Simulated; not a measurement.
# Relaxation around an O vacancy in KSbO₃

An O vacancy in KSbO₃, a crystal with space group R3̄: neutral, in a supercell of 39 atoms. The atoms were relaxed with r²SCAN.

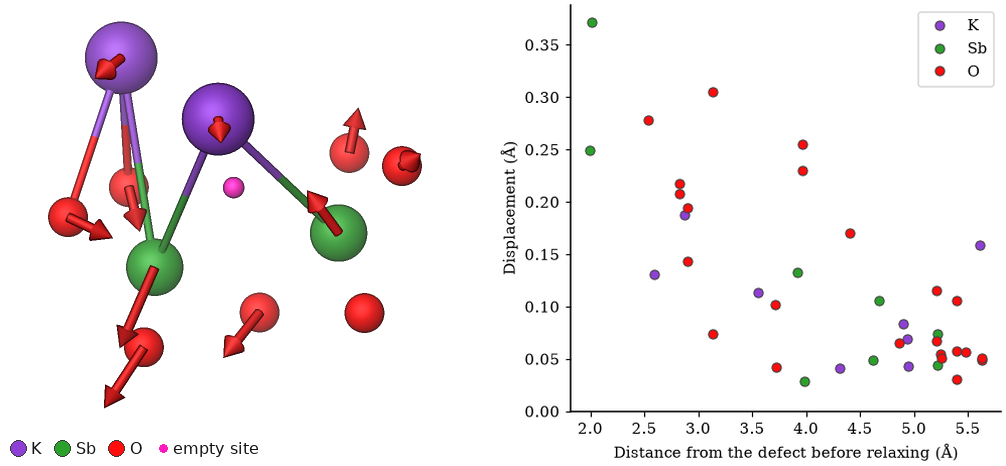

Left: the surroundings of the defect before relaxing, with arrows 4 times as long as the displacements. Right: how far each atom moves.

The nearest neighbours of the empty site are two Sb. Some of them move toward it and others away: Sb from 2.00–2.02 Å to 1.79–2.36 Å. The largest displacement is 0.37 Å; beyond 3.4 Å, half the shortest distance between a defect and its periodic image, no atom moves by more than 0.26 Å.

The run (relaxation of atoms, r2SCAN, K8Sb8O23, 39 atoms, k-mesh 1×1×1, cutoff 500 eV) took 74 s on 4 threads of Arm Neoverse V2, shared host.
